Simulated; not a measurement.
**AlAs (F-43m): spin-orbit coupling beyond the local functionals**

Aim: the spin-orbit change of the gap of AlAs (F-43m).

Method: density functionals with and without spin-orbit coupling, plane waves, PAW.

**Experimental background.**

- Gap 3.018 eV: lowest direct gap at Gamma; earlier measurement quoted from literature, technique not stated; 300 K; bulk crystal (pure AlAs, literature value used as model input) (quoted in “Simultaneous Measurement of Mid-Infrared Refractive Indices in Thin-Film Heterostructures: Methodology and Results for GaAs/AlGaAs”, 2023, arxiv:2301.08293).

Most raw output is cut from this account.

**1. The starting structure**

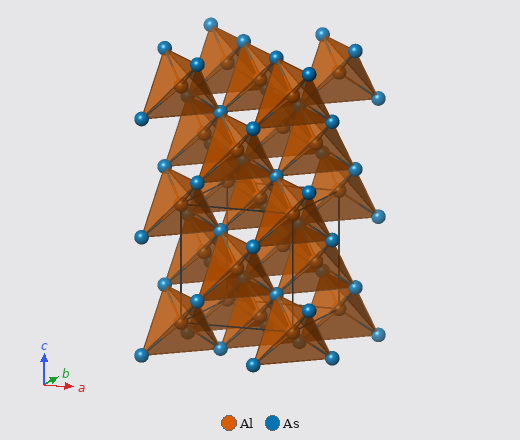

Start, viewed slightly off an axis; aluminium orange, arsenic blue. 1×1×2 cells are drawn. This picture shows the conventional cell, with its axes. Some periodic images of atoms are drawn too.

The cell and positions come from the Crystallography Open Database and are kept as given unless a step says otherwise.

**2. HSE06, 4×4×4 mesh**

This step: DFT, HSE06, plane waves, PAW; PAW set soft_1.

input.yaml

```yaml
crystal:
  lattice:
    - [0.0, 2.8304, 2.8304]
    - [2.8304, 0.0, 2.8304]
    - [2.8304, 2.8304, 0.0]
  atoms:
    - { symbol: Al, position: [0.0, 0.0, 0.0] }
    - { symbol: As, position: [0.25, 0.25, 0.25] }
kpoints:
  mp_grid: { grid: [4, 4, 4] }
  band_path:
    path:
      - [0.0, 0.0, 0.0]
      - [-0.5, -0.5, 0.0]
      - [-0.375, -0.375, 0.25]
      - [-0.375, 0.0, 0.375]
      - [0.0, 0.0, 0.5]
      - [-0.5, -0.25, 0.25]
    npoints: 1
hamiltonian:
  xc: hse06
  pseudopotentials: { kind: paw, paw: { folder: soft_1 } }
scf:
  occupations: { method: fixed }
  n_extra_bands: 4
output:
  eigenvalues: true
  write_density: true
  write_potential: true
  elf: true
  volumetric_format: npy
```

Started as:

```
$ dft run input.yaml --threads 3 --pin off --max-ram 92160MiB --backend cuda --events-out ev --progress --plain --runs-dir out --devices 1 --max-vram 13GiB
```

Wall time 16 s (1 × NVIDIA H100 80GB HBM3 (shared by 6 runs) with 3 threads of AMD EPYC 7R13 (Zen 3), shared host); peak memory 1 GiB.

This step gave:

```yaml
gap: 2.091 eV
valence_top_at: Γ
conduction_bottom_at: X
least_direct_gap: 2.990 eV
exact_exchange_fraction: 0.25
```

The gap is indirect, with the least direct gap 0.90 eV higher.

**3. HSE06+SOC, 4×4×4 mesh**

Spin-orbit coupling can split or shift the edges; a non-collinear run measures by how much.

This step: DFT, HSE06 with spin-orbit coupling, plane waves, PAW; PAW set soft_1.

Edit input.yaml of step 2 so:

```diff
@@ -21,6 +21,9 @@
   xc: hse06
-  pseudopotentials: { kind: paw, paw: { folder: soft_1 } }
+  pseudopotentials: { kind: paw_fr, paw: { folder: soft_1 } }
 scf:
   occupations: { method: fixed }
-  n_extra_bands: 4
+  n_extra_bands: 8
+magnetization:
+  noncollinear: true
+  spin_orbit: true
 output:
```

Run time: 20 s. Hardware: 1 × NVIDIA H100 80GB HBM3 (shared by 6 runs) with 3 threads; peak memory 1.3 GiB.

Numbers from this step:

- gap: 1.986 eV
- valence top at: Γ
- conduction bottom at: X
- least direct gap: 2.886 eV
- exact-exchange fraction: 0.25

The gap stands −0.10 eV against HSE06.

**4. Together**

Times are wall times on 1 × NVIDIA H100 80GB HBM3 (shared by 6 runs) with 3 threads of AMD EPYC 7R13 (Zen 3), shared host, good to a factor of about two.

```csv
level,gap (eV),with coupling (eV),change (eV),time,with coupling
HSE06,2.09,1.99,−0.10,16 s,20 s
```

**5. What came out**

| Property | Result |
| --- | --- |
| HSE06 | 2.09 eV |
| HSE06+SOC | 1.99 eV |

**Reading.** Spin-orbit coupling changes the gap by −0.10 eV and the least direct gap by −0.10 eV. Against experiment, by HSE06+SOC: the direct gap of 2.89 eV lies −0.13 eV from the measured 3.018 eV (direct, 300 K, quoted 2023). An exciton line or allowed optical edge lies below the quasiparticle gap by the binding energy; a forbidden edge can push the onset above it. The lattice is static and excitons are left out.

[Paths, hosts, dates, memory and timing lines, banners, echoed tables and standing remarks are left out of the program output.]

[Logs are printed without paths, hosts, clocks, repeated set-up lines and the standing remarks that a program may print on its own settings, such as how far it seeks lower states.]

[Runs of the session that timed out or met a known fault of the program may be left out.]

[Cells called generated may have been cut or substituted from an entry of the Crystallography Open Database or the Materials Project.]

[Hosts, paths, dates, database ids (printed as entryN), source tags and the programs' standing remarks are cut or masked in the printed files.]
